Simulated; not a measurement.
# CdSe: crystal structure

CdSe (space group P6₃mc, No. 186), with a = 4.384 Å and c = 7.155 Å. This is the relaxed structure, by PBE.

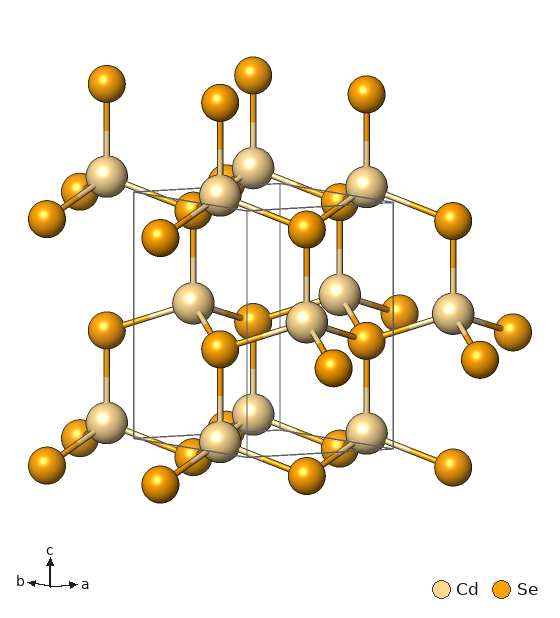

The frame is the conventional cell. Atoms beyond the cell are drawn where they complete the neighbours of those inside.

Around each Cd lie four Se, at the corners of a tetrahedron, 2.68–2.69 Å away. The CdSe₄ tetrahedra share corners with one another. Each Se is bound to four Cd. The bonds link all atoms into one three-dimensional net.

With 2 formula units in a cell of 119.1 Å³ the density is 5.34 g/cm³.

Measured cost: 31 s on 1 thread of Arm Neoverse V2, shared host (cell relaxation, PBE, CdSe, 4 atoms, k-mesh 7×7×4, cutoff 420 eV).
